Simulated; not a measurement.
# Sn2GeO3: from a guess to a relaxed structure, part 2 of 3

Aim: relax a trial structure of Sn2GeO3 and see where it ends.

DFT PBE, scalar-relativistic, plane waves, PAW. Earlier steps stand in the parts before.

## Step 3: A loose first relaxation

The input, input.yaml:

```yaml
crystal:
  lattice:
    - [2.6851525, 1.55027352, 4.26568842]
    - [-2.6851525, 1.55027352, 4.26568842]
    - [0.0, -3.10054703, 4.26568842]
  atoms:
    - { symbol: Sn, position: [0.62651902, 0.62651902, 0.62651902] }
    - { symbol: Sn, position: [0.37348098, 0.37348098, 0.37348098] }
    - { symbol: Ge, position: [0.0, 0.0, 0.0] }
    - { symbol: O, position: [0.0, 0.5, 0.0] }
    - { symbol: O, position: [0.5, 0.0, 0.0] }
    - { symbol: O, position: [0.0, 0.0, 0.5] }
basis:
  ecutwfc: 420
kpoints:
  mp_grid: { grid: [6, 6, 6] }
hamiltonian:
  xc: pbe
scf:
  occupations: { method: gaussian, width: 0.1 }
  lower_state_search: "off"
output:
  forces: true
  stress: true
  eigenvalues: true
relax:
  adjacent_minimum: "off"
  f_tol: 0.04
  max_steps: 70
  cell: { stress_tol: 0.4 }
```

Run with:

```sh
$ dft run input.yaml --threads 1 --pin off --max-ram 2560MiB --backend cpu --events-out ev --progress --plain --runs-dir out
```

Log:

```text
Warning: RAYON_NUM_THREADS=1 ignored (pool sized by the plan → 1); use --threads N
Engine: dft, x86_64-unknown-linux-gnu
Pseudopotentials: kind: paw
Pseudopotential: Sn, paw, valence charge 14, recommended cutoff 420 eV (normal), Sn.paw
Pseudopotential: Ge, paw, valence charge 14, recommended cutoff 420 eV (normal), Ge.paw
Pseudopotential: O, paw, valence charge 6, recommended cutoff 420 eV (normal), O.paw
Functional definition: PBE
  parameter kappa = 0.804
  parameter beta = 0.06672455060314922
  exchange = pbe_x(kappa = kappa, mu = beta*pi^2/3)
  correlation = pbe_c(beta = beta)
Crystal: 6 atoms, lattice volume = 106.541 Å³
Basis set: ecut = 420 eV, 2061 PW (Γ), exchange–correlation on 72×72×72 points (8 copies of the dense FFT grid, shifted against one another)
Bands: 36, of which v1, the nominal top of the filled ones, is band 30 counted from 1 (29 counted from 0)
Symmetry: 12 space group operations
Space group: R-3m (ITA 166), of the structure as read, at distance tolerance 4.7e-5 Å
k-points: 32 of 216
Non-local potential: Sn, projectors of the file, l = 0: 2, l = 1: 2, l = 2: 2, l = 3: 2
Non-local potential: Ge, projectors of the file, l = 0: 2, l = 1: 2, l = 2: 3, l = 3: 1
Non-local potential: O, projectors of the file, l = 0: 2, l = 1: 2, l = 2: 1
PAW form: soft (Blöchl's): semilocal exchange-correlation on the pseudo side does not see the compensation charge
PAW one-centre angular grid: Sn, 590 points (default); XC on 64 Gauss nodes
PAW one-centre angular grid: Ge, 590 points (default); XC on 64 Gauss nodes
PAW one-centre angular grid: O, 110 points (default); XC on 64 Gauss nodes
Initial density: superposition of atomic densities (neutral atoms: chi_scale 0, normalization atom), corrected by the library's trained network
Initial wavefunctions: pseudopotential atomic-orbital guess
Functional: x = pbe(κ = 0.804, μ = 0.2195149727645171), c = pbe(β = 0.06672455060314922)
SCF iter   1: F=—  HF=-18035.601224 eV  |F-HF|=—  |Δ(HF+E_count)|=         —  Δρ=7.39e-3  dr2=3.50e-2  ethr=1.77e-3  ⟨swp⟩=6.9  Hψ=4772  notcnv=0
preconditioner: auto → Kerker (q_TF=auto, 2.479 Å⁻¹)  [metal: Δε(μ)=0.007 eV  Ē_g=16.286 eV  σ=0.100 eV  W_gap=0.04  n_scr=26 (ndim 8)  ℏωp=27.9 eV  f_vac=0.000  D(μ)=8.04/eV (n_scr^D=88)]
SCF iter   2: F=—  HF=-18035.595487 eV  |F-HF|=—  |Δ(HF+E_count)|=   5.74e-3  Δρ=2.95e-3  dr2=6.36e-3  ethr=5.83e-5  ⟨swp⟩=1.0  Hψ=1408  notcnv=0
SCF iter   3: F=—  HF=-18035.594694 eV  |F-HF|=—  |Δ(HF+E_count)|=   7.93e-4  Δρ=5.23e-4  dr2=3.32e-4  ethr=1.06e-5  ⟨swp⟩=1.9  Hψ=1974  notcnv=0
SCF iter   4: F=—  HF=-18035.594655 eV  |F-HF|=—  |Δ(HF+E_count)|=   3.94e-5  Δρ=2.73e-4  dr2=9.30e-5  ethr=5.53e-7  ⟨swp⟩=2.0  Hψ=1604  notcnv=0
SCF iter   5: F=—  HF=-18035.594672 eV  |F-HF|=—  |Δ(HF+E_count)|=   1.70e-5  Δρ=1.17e-4  dr2=1.36e-5  ethr=1.55e-7  ⟨swp⟩=2.0  Hψ=1295  notcnv=0
SCF iter   6: F=—  HF=-18035.594674 eV  |F-HF|=—  |Δ(HF+E_count)|=   2.18e-6  Δρ=2.66e-5  dr2=7.48e-7  ethr=2.26e-8  ⟨swp⟩=2.5  Hψ=1838  notcnv=0
SCF iter   7: F=-18035.594674 eV  HF=-18035.594674 eV  |F-HF|=1.05e-8  |Δ(HF+E_count)|=   4.09e-7  Δρ=7.39e-6  dr2=6.76e-8  ethr=1.67e-10  ⟨swp⟩=7.4  Hψ=4796  notcnv=0
SCF 1 converged in 7 iterations: F = -18035.594674 eV  dr2 = 6.76e-8
relax step   1: F+E_penalty+E_count = -18035.59467428 eV  Δ(F+E_penalty+E_count) = +0.000e0 eV  max|allowed force component| = 1.996e-1 eV/Å  Δτ_max = 0.0000 Å  P = -10.513 GPa  Ω = 106.541 Å³  (7 SCF iters, dr2 threshold 1.00e-7 eV, accepted)
Crystal: 6 atoms, lattice volume = 99.632 Å³
Basis set: ecut = 420 eV, 1963 PW (Γ), exchange–correlation on 72×72×72 points (8 copies of the dense FFT grid, shifted against one another)
Initial density: handed on by an earlier stage of this run
Initial wavefunctions: those handed on with the density
iter 1 solved again at ethr=4.70e-4 eV; its pass at ethr=3.10e-3 eV (dr2=2.82e-1 eV) is discarded
SCF iter   1: F=—  HF=-18036.431914 eV  |F-HF|=—  |Δ(HF+E_count)|=         —  Δρ=1.95e-2  dr2=2.82e-1  ethr=4.70e-4  ⟨swp⟩=1.0  Hψ=5703  notcnv=0
preconditioner: auto → Kerker (q_TF=auto, 2.507 Å⁻¹)  [metal: Δε(μ)=0.033 eV  Ē_g=16.585 eV  σ=0.100 eV  W_gap=0.18  n_scr=26 (ndim 8)  ℏωp=28.8 eV  f_vac=0.000  D(μ)=7.21/eV (n_scr^D=64)]
SCF iter   2: F=—  HF=-18036.402851 eV  |F-HF|=—  |Δ(HF+E_count)|=   2.91e-2  Δρ=5.09e-3  dr2=3.22e-2  ethr=4.69e-4  ⟨swp⟩=1.0  Hψ=1152  notcnv=0
SCF iter   3: F=—  HF=-18036.399391 eV  |F-HF|=—  |Δ(HF+E_count)|=   3.46e-3  Δρ=1.31e-3  dr2=1.85e-3  ethr=5.36e-5  ⟨swp⟩=1.0  Hψ=1152  notcnv=0
SCF iter   4: F=—  HF=-18036.399166 eV  |F-HF|=—  |Δ(HF+E_count)|=   2.25e-4  Δρ=2.01e-4  dr2=3.28e-5  ethr=3.08e-6  ⟨swp⟩=2.3  Hψ=1629  notcnv=0
SCF iter   5: F=—  HF=-18036.399181 eV  |F-HF|=—  |Δ(HF+E_count)|=   1.50e-5  Δρ=9.85e-5  dr2=1.21e-5  ethr=5.46e-8  ⟨swp⟩=2.0  Hψ=1959  notcnv=0
SCF iter   6: F=—  HF=-18036.399175 eV  |F-HF|=—  |Δ(HF+E_count)|=   6.07e-6  Δρ=3.28e-5  dr2=1.58e-6  ethr=2.02e-8  ⟨swp⟩=2.0  Hψ=2038  notcnv=0
SCF iter   7: F=-18036.399175 eV  HF=-18036.399175 eV  |F-HF|=1.40e-8  |Δ(HF+E_count)|=   1.08e-7  Δρ=1.24e-5  dr2=1.99e-7  ethr=1.00e-9  ⟨swp⟩=6.2  Hψ=4777  notcnv=0
SCF 2 converged in 7 iterations: F = -18036.399175 eV  dr2 = 1.99e-7
relax step   2: F+E_penalty+E_count = -18036.39917520 eV  Δ(F+E_penalty+E_count) = -8.045e-1 eV  max|allowed force component| = 5.357e-1 eV/Å  Δτ_max = 0.0152 Å  P = -7.912 GPa  Ω = 99.632 Å³  energy of the carried Pulay correction = +1.670e-2 eV  (7 SCF iters, dr2 threshold 6.00e-7 eV, accepted)
Crystal: 6 atoms, lattice volume = 95.341 Å³
Basis set: ecut = 420 eV, 1873 PW (Γ), exchange–correlation on 72×72×72 points (8 copies of the dense FFT grid, shifted against one another)
iter 1 solved again at ethr=1.46e-3 eV; its pass at ethr=3.10e-3 eV (dr2=8.77e-1 eV) is discarded
SCF iter   1: F=—  HF=-18037.474765 eV  |F-HF|=—  |Δ(HF+E_count)|=         —  Δρ=3.17e-2  dr2=8.77e-1  ethr=1.46e-3  ⟨swp⟩=1.0  Hψ=6336  notcnv=0
preconditioner: auto → Kerker (q_TF=auto, 2.526 Å⁻¹)  [metal: Δε(μ)=0.042 eV  Ē_g=16.839 eV  σ=0.100 eV  W_gap=0.23  n_scr=20 (ndim 8)  ℏωp=29.5 eV  f_vac=0.000  D(μ)=3.69/eV (n_scr^D=26)]
SCF iter   2: F=—  HF=-18037.374753 eV  |F-HF|=—  |Δ(HF+E_count)|=   1.00e-1  Δρ=1.06e-2  dr2=1.43e-1  ethr=1.46e-3  ⟨swp⟩=2.0  Hψ=1241  notcnv=0
SCF iter   3: F=—  HF=-18037.357101 eV  |F-HF|=—  |Δ(HF+E_count)|=   1.77e-2  Δρ=2.76e-3  dr2=3.32e-3  ethr=2.38e-4  ⟨swp⟩=1.0  Hψ=1184  notcnv=0
SCF iter   4: F=—  HF=-18037.356732 eV  |F-HF|=—  |Δ(HF+E_count)|=   3.70e-4  Δρ=1.31e-3  dr2=1.30e-3  ethr=5.54e-6  ⟨swp⟩=2.0  Hψ=1834  notcnv=0  defer=1
SCF iter   5: F=—  HF=-18037.356512 eV  |F-HF|=—  |Δ(HF+E_count)|=   2.20e-4  Δρ=3.45e-4  dr2=9.28e-5  ethr=2.17e-6  ⟨swp⟩=2.0  Hψ=1288  notcnv=0  defer=1
SCF iter   6: F=—  HF=-18037.356523 eV  |F-HF|=—  |Δ(HF+E_count)|=   1.11e-5  Δρ=2.56e-4  dr2=4.52e-5  ethr=1.55e-7  ⟨swp⟩=2.1  Hψ=2059  notcnv=0  defer=1
SCF iter   7: F=—  HF=-18037.356520 eV  |F-HF|=—  |Δ(HF+E_count)|=   3.09e-6  Δρ=9.24e-5  dr2=5.86e-6  ethr=7.54e-8  ⟨swp⟩=1.0  Hψ=1128  notcnv=0  defer=1
SCF iter   8: F=-18037.356520 eV  HF=-18037.356520 eV  |F-HF|=1.34e-7  |Δ(HF+E_count)|=   2.79e-7  Δρ=1.37e-5  dr2=1.81e-7  ethr=1.00e-9  ⟨swp⟩=6.8  Hψ=4488  notcnv=0
SCF 3 converged in 8 iterations: F = -18037.356520 eV  dr2 = 1.81e-7
relax step   3: F+E_penalty+E_count = -18037.35651960 eV  Δ(F+E_penalty+E_count) = -9.573e-1 eV  max|allowed force component| = 1.102e0 eV/Å  Δτ_max = 0.0467 Å  P = -6.278 GPa  Ω = 95.341 Å³  energy of the carried Pulay correction = +2.765e-2 eV  (8 SCF iters, dr2 threshold 6.00e-7 eV, accepted)
[... from here on, the SCF cycles and remarks between the steps are left out ...]
relax step   4: F+E_penalty+E_count = -18038.69544392 eV  Δ(F+E_penalty+E_count) = -1.339e0 eV  max|allowed force component| = 1.828e0 eV/Å  Δτ_max = 0.0606 Å  P = -5.137 GPa  Ω = 91.896 Å³  energy of the carried Pulay correction = +3.678e-2 eV  (7 SCF iters, dr2 threshold 6.00e-7 eV, accepted)
relax step   5: F+E_penalty+E_count = -18039.78903478 eV  Δ(F+E_penalty+E_count) = -1.094e0 eV  max|allowed force component| = 2.522e0 eV/Å  Δτ_max = 0.0264 Å  P = +0.842 GPa  Ω = 85.760 Å³  energy of the carried Pulay correction = +5.387e-2 eV  (7 SCF iters, dr2 threshold 6.00e-7 eV, accepted)
relax step   6: F+E_penalty+E_count = -18040.94359487 eV  Δ(F+E_penalty+E_count) = -1.155e0 eV  max|allowed force component| = 2.849e0 eV/Å  Δτ_max = 0.0914 Å  P = +7.508 GPa  Ω = 82.230 Å³  energy of the carried Pulay correction = +6.420e-2 eV  (7 SCF iters, dr2 threshold 6.00e-7 eV, accepted)
relax step   7: F+E_penalty+E_count = -18042.28684920 eV  Δ(F+E_penalty+E_count) = -1.343e0 eV  max|allowed force component| = 1.956e0 eV/Å  Δτ_max = 0.2000 Å  P = +6.891 GPa  Ω = 86.110 Å³  energy of the carried Pulay correction = +5.286e-2 eV  (8 SCF iters, dr2 threshold 6.00e-7 eV, accepted)
relax step   8: F+E_penalty+E_count = -18042.87496344 eV  Δ(F+E_penalty+E_count) = -5.881e-1 eV  max|allowed force component| = 1.307e0 eV/Å  Δτ_max = 0.1558 Å  P = +2.537 GPa  Ω = 93.289 Å³  energy of the carried Pulay correction = +3.305e-2 eV  (8 SCF iters, dr2 threshold 6.00e-7 eV, accepted)
relax step   9: F+E_penalty+E_count = -18043.10551495 eV  Δ(F+E_penalty+E_count) = -2.306e-1 eV  max|allowed force component| = 1.312e-2 eV/Å  Δτ_max = 0.1944 Å  P = +4.301 GPa  Ω = 95.875 Å³  energy of the carried Pulay correction = +2.626e-2 eV  (6 SCF iters, dr2 threshold 6.00e-7 eV, accepted)
relax step  10: F+E_penalty+E_count = -18043.25534478 eV  Δ(F+E_penalty+E_count) = -1.498e-1 eV  max|allowed force component| = 1.609e-1 eV/Å  Δτ_max = 0.0818 Å  P = +1.759 GPa  Ω = 99.121 Å³  energy of the carried Pulay correction = +1.798e-2 eV  (6 SCF iters, dr2 threshold 6.00e-7 eV, accepted)
relax step  11: F+E_penalty+E_count = -18043.30127599 eV  Δ(F+E_penalty+E_count) = -4.593e-2 eV  max|allowed force component| = 2.737e-2 eV/Å  Δτ_max = 0.1047 Å  P = +0.168 GPa  Ω = 103.276 Å³  energy of the carried Pulay correction = +7.756e-3 eV  (8 SCF iters, dr2 threshold 6.00e-7 eV, accepted)
relax step  12: F+E_penalty+E_count = -18043.31522213 eV  Δ(F+E_penalty+E_count) = -1.395e-2 eV  max|allowed force component| = 7.510e-2 eV/Å  Δτ_max = 0.0443 Å  P = +0.109 GPa  Ω = 104.259 Å³  energy of the carried Pulay correction = +5.394e-3 eV  (6 SCF iters, dr2 threshold 6.00e-7 eV, accepted)
relax step  13: F+E_penalty+E_count = -18043.31452429 eV  Δ(F+E_penalty+E_count) = +6.978e-4 eV  max|allowed force component| = 2.598e-2 eV/Å  Δτ_max = 0.0247 Å  P = +0.024 GPa  Ω = 105.113 Å³  energy of the carried Pulay correction = +3.363e-3 eV  (6 SCF iters, dr2 threshold 3.52e-7 eV, accepted)
relax step  14: F+E_penalty+E_count = -18043.42715659 eV  Δ(F+E_penalty+E_count) = -1.126e-1 eV  max|allowed force component| = 2.852e-2 eV/Å  Δτ_max = 0.0000 Å  P = +1.310 GPa  Ω = 105.113 Å³  stress off target by 1.91e0 GPa  SCF on the basis re-selected at this cell (its energy is not comparable with the rows above)  (7 SCF iters)
relax step  15: F+E_penalty+E_count = -18043.43930749 eV  Δ(F+E_penalty+E_count) = -1.215e-2 eV  max|allowed force component| = 6.188e-2 eV/Å  Δτ_max = 0.0167 Å  P = -0.175 GPa  Ω = 106.857 Å³  energy of the carried Pulay correction = -4.669e-3 eV  (6 SCF iters, dr2 threshold 6.00e-7 eV, accepted)
relax step  16: F+E_penalty+E_count = -18043.44046412 eV  Δ(F+E_penalty+E_count) = -1.157e-3 eV  max|allowed force component| = 1.580e-2 eV/Å  Δτ_max = 0.0035 Å  P = +0.071 GPa  Ω = 106.590 Å³  energy of the carried Pulay correction = -4.032e-3 eV  (4 SCF iters, dr2 threshold 6.00e-7 eV, accepted)
iter 1 solved again at ethr=6.51e-8 eV; its pass at ethr=3.10e-3 eV (dr2=3.91e-5 eV) is discarded
SCF iter   1: F=—  HF=-18043.442326 eV  |F-HF|=—  |Δ(HF+E_count)|=         —  Δρ=4.67e-4  dr2=1.03e-5  ethr=6.51e-8  ⟨swp⟩=3.3  Hψ=8049  notcnv=0
preconditioner: auto → Resta (q_TF=auto, 2.479 Å⁻¹)  ε∞=3.4  [insulator: Δε(μ)=0.197 eV  Ē_g=18.036 eV  σ=0.100 eV  W_gap=0.84  n_scr=20 (ndim 8)  ℏωp=27.9 eV  f_vac=0.026  D(μ)=0.04/eV (n_scr^D=0)  ε∞_Penn≈3.4]
SCF iter   2: F=—  HF=-18043.444904 eV  |F-HF|=—  |Δ(HF+E_count)|=   2.58e-3  Δρ=2.37e-4  dr2=4.12e-6  ethr=1.72e-8  ⟨swp⟩=2.0  Hψ=1633  notcnv=0
SCF iter   3: F=—  HF=-18043.445596 eV  |F-HF|=—  |Δ(HF+E_count)|=   6.92e-4  Δρ=1.09e-4  dr2=7.05e-7  ethr=6.87e-9  ⟨swp⟩=2.0  Hψ=1507  notcnv=0
SCF iter   4: F=—  HF=-18043.445775 eV  |F-HF|=—  |Δ(HF+E_count)|=   1.78e-4  Δρ=5.61e-6  dr2=3.55e-8  ethr=1.17e-9  ⟨swp⟩=2.0  Hψ=1632  notcnv=0
SCF iter   5: F=—  HF=-18043.445775 eV  |F-HF|=—  |Δ(HF+E_count)|=   5.85e-8  Δρ=2.43e-6  dr2=7.56e-9  ethr=5.92e-11  ⟨swp⟩=2.0  Hψ=2112  notcnv=0
SCF iter   6: F=-18043.445775 eV  HF=-18043.445775 eV  |F-HF|=5.68e-10  |Δ(HF+E_count)|=   3.20e-9  Δρ=1.36e-6  dr2=2.57e-9  ethr=6.40e-12  ⟨swp⟩=4.9  Hψ=3800  notcnv=0
SCF 17 converged in 6 iterations: F = -18043.445775 eV  dr2 = 2.57e-9
relax step  17: F+E_penalty+E_count = -18043.44577468 eV  Δ(F+E_penalty+E_count) = -5.311e-3 eV  max|allowed force component| = 1.578e-2 eV/Å  Δτ_max = 0.0000 Å  P = +0.147 GPa  Ω = 106.590 Å³  stress off target by 1.57e-1 GPa  SCF on the basis re-selected at this cell (its energy is not comparable with the rows above)  (6 SCF iters)
basis re-selected at this cell: Δ(F+E_penalty+E_count) = -5.311e-3 eV, ΔP = +0.076 GPa vs the last step (what re-selecting the basis moved, of the pressure what is left beyond the Pulay correction that the steps carried, after the strain that the cell walked since its last selection, with what the two solves' SCF thresholds leave and, on support functions, any second-order correction that the steps lacked; it is no measure of the basis error at this ecutwfc). This SCF's stress stands 1.57e-1 GPa from its target on what of the cell is left free (relax.cell.stress_tol is 4.00e-1 GPa) and its largest allowed force component is 1.58e-2 eV/Å (relax.f_tol is 4.00e-2 eV/Å): within both
SCF converged after 6 iterations
Free energy (F): -18043.445775 eV
Harris-Foulkes:  -18043.445775 eV  (|F-HF|=5.68e-10)
Internal energy: -18043.445575 eV  (E = F + TS)
E sigma→0 (E₀):  -18043.445675 eV
Entropy (-TS):   -0.000200 eV (-0.033 meV/atom)
Fermi energy:    8.642256 eV
--- Per-component energies (eV) ---
  E_band       = -392.067319
  E_kinetic    = 1001.258123
  E_local      = -5532.486134  (includes V_loc(G=0)·N_el)
  E_nonlocal   = 491.410625
  E_hartree    = 2648.063960
  E_xc         = -1061.077487
  E_vxc        = -536.996890  (∫ρ·V_xc dr)
  E_paw        = -10755.787959  (= ΣΔE_a)
  E_vpaw       = -1111.390319  (= ΣTr[D̂ρ^β])
  E_aug_tail   = 0.007287  (compensation charges beyond the density's cutoff)
  E_ewald      = -4834.833989
  E_smearing   = -0.000200  (= −TS)
  E_closure    = -0.000000  (closes the sum)
  Σ components = -18043.445775   (vs F -18043.445775, Δ=0.00e0)
--- Forces (eV/Å), atoms counted from 1 ---
  atom   1  Sn    -0.00000000    -0.00000000    -0.01578043
  atom   2  Sn     0.00000000     0.00000000     0.01578043
  atom   3  Ge     0.00000000     0.00000000    -0.00000000
  atom   4  O      0.00000000    -0.00000000    -0.00000000
  atom   5  O     -0.00000000     0.00000000     0.00000000
  atom   6  O      0.00000000     0.00000000    -0.00000000
  max |Σ_I F_I| component: 9.25e-18 eV/Å
--- Stress (GPa, compression-positive) ---
        0.156533       0.000000       0.000000
        0.000000       0.156533      -0.000000
        0.000000      -0.000000       0.127808
  P = ⅓ Tr σ = 0.1470 GPa (1.470 kbar)
--- Band table (eV; the first three rows and the last of 32) ---
  k-point 0: bands = ["-16.8903", "-16.8804", "-16.8804", "-16.8737", "-16.8737", "-13.3017", "-13.3017", "-13.0650", "-13.0650", "-13.0215", "-13.0215", "-13.0039", "-13.0039", "-12.9872", "-12.9739", "-10.6654", "-9.1544", "-9.1544", "-0.5043", "1.4221", "3.0363", "3.2594", "3.2594", "3.4285", "3.9375", "3.9375", "5.7294", "5.7294", "6.2278", "8.0597", "9.1186", "9.1186", "11.2319", "12.2896", "12.2896", "14.4170"]
  k-point 1: bands = ["-16.8902", "-16.8805", "-16.8794", "-16.8738", "-16.8732", "-13.2989", "-13.2904", "-13.0851", "-13.0757", "-13.0203", "-13.0202", "-13.0040", "-13.0010", "-12.9865", "-12.9727", "-10.5829", "-9.2541", "-9.1436", "-0.3623", "1.1176", "2.4034", "3.2069", "3.4376", "3.9132", "3.9415", "4.3252", "5.6872", "5.7445", "6.1392", "7.4060", "9.5304", "9.8940", "11.6058", "12.2529", "12.2945", "14.1697"]
  k-point 2: bands = ["-16.8902", "-16.8805", "-16.8779", "-16.8739", "-16.8715", "-13.2926", "-13.2589", "-13.1334", "-13.0959", "-13.0157", "-13.0157", "-13.0058", "-12.9990", "-12.9869", "-12.9699", "-10.3676", "-9.5034", "-9.1219", "-0.0192", "0.6602", "2.0354", "2.9484", "3.0596", "4.0445", "4.3061", "5.3647", "5.5239", "5.9371", "6.0335", "6.8445", "10.4116", "10.6951", "11.9016", "12.3221", "12.4401", "13.4632"]
  k-point 31: bands = ["-16.8894", "-16.8771", "-16.8771", "-16.8680", "-16.8680", "-13.2993", "-13.2993", "-13.1004", "-13.1004", "-13.0136", "-13.0136", "-12.9969", "-12.9945", "-12.9945", "-12.9720", "-10.3691", "-9.2204", "-9.2204", "-1.4043", "-0.8844", "2.9626", "2.9626", "4.5544", "5.0405", "5.0405", "5.6804", "5.6804", "6.3915", "7.1399", "8.5442", "8.7403", "8.9679", "8.9679", "11.6179", "11.6179", "12.3702"]
--- Relaxed structure (15 steps of the walk, 15 accepted, 2 SCFs on fresh bases) ---
  F+E_penalty+E_count = -18043.44577468 eV   max|allowed force component| = 1.578e-2 eV/Å   (the final SCF, on the basis selected at the relaxed cell)
  cell:  # Å, volume = 106.5904 Å³
    - [3.020022920598288, 1.743611047484417, 3.3737054471482515]
    - [-3.020022920598288, 1.743611047484417, 3.3737054471482515]
    - [-9.72733432031471e-34, -3.4872220910143668, 3.373705449192015]
  atoms:
    - { symbol: Sn, position: [0.706672778229142, 0.706672778229142, 0.7066727782291419] }
    - { symbol: Sn, position: [0.29332722177085807, 0.29332722177085807, 0.29332722177085807] }
    - { symbol: Ge, position: [-4.5185450533072824e-20, -4.518545053307284e-20, -4.5185450388829205e-20] }
    - { symbol: O, position: [2.7755575615628914e-17, 0.5, 0.0] }
    - { symbol: O, position: [0.5, 2.7755575615628914e-17, 0.0] }
    - { symbol: O, position: [0.0, 0.0, 0.5] }
```

Wall time 43 s (1 thread of AMD EPYC 9R45 (Zen 5), shared host); peak memory 0.48 GiB.

Relaxation path:

| step | E - E(step 1) (eV/cell) | largest force component (eV/Å) | pressure (GPa) | volume (Å³) |
| --- | --- | --- | --- | --- |
| 1 | 0.0000 | 0.1996 | -10.51 | 106.54 |
| 2 | -0.8045 | 0.5357 | -7.91 | 99.63 |
| 3 | -1.7618 | 1.1024 | -6.28 | 95.34 |
| 4 | -3.1008 | 1.8282 | -5.14 | 91.90 |
| 5 | -4.1944 | 2.5224 | 0.84 | 85.76 |
| 6 | -5.3489 | 2.8493 | 7.51 | 82.23 |
| 7 | -6.6922 | 1.9559 | 6.89 | 86.11 |
| 8 | -7.2803 | 1.3065 | 2.54 | 93.29 |
| 9 | -7.5108 | 0.0131 | 4.30 | 95.87 |
| 10 | -7.6607 | 0.1609 | 1.76 | 99.12 |
| 11 | -7.7066 | 0.0274 | 0.17 | 103.28 |
| 12 | -7.7205 | 0.0751 | 0.11 | 104.26 |
| 13 | -7.7199 | 0.0260 | 0.02 | 105.11 |
| 14 | -7.8325 | 0.0285 | 1.31 | 105.11 |
| 15 | -7.8446 | 0.0619 | -0.17 | 106.86 |
| 16 | -7.8458 | 0.0158 | 0.07 | 106.59 |
| 17 | -7.8511 | 0.0158 | 0.15 | 106.59 |

Step 1 is the start. Steps 14, 17 each repeat the geometry before them on a plane-wave basis chosen anew, so the energy can jump there without any move.

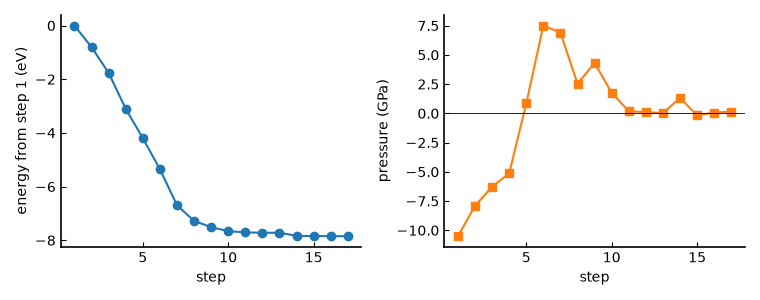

Energy and pressure along the relaxation.

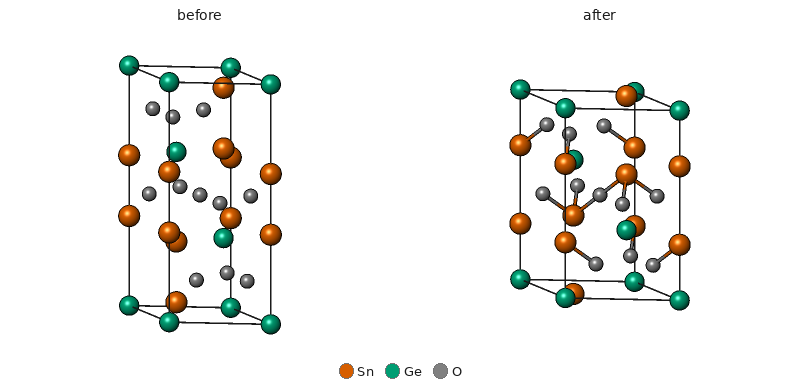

The structure before (left) and after (right) the relaxation, drawn at the same scale.

Lengths and angles in the start's conventional setting:

|  | before | after | change |
| --- | --- | --- | --- |
| a (Å) | 5.370 | 6.040 | +12.5 % |
| b (Å) | 5.370 | 6.040 | +12.5 % |
| c (Å) | 12.797 | 10.121 | -20.9 % |
| volume (Å³/atom) | 17.76 | 17.77 | 0.0 % |
| shortest distance (Å) | 2.637 | 2.164 | -17.9 % |
| space group (0.01 Å) | R-3m | R-3m | same |

Forces and stress were held to the start's 12 operations: a distortion of lower symmetry was not tested.

(Part 2 of 3 ends here.)
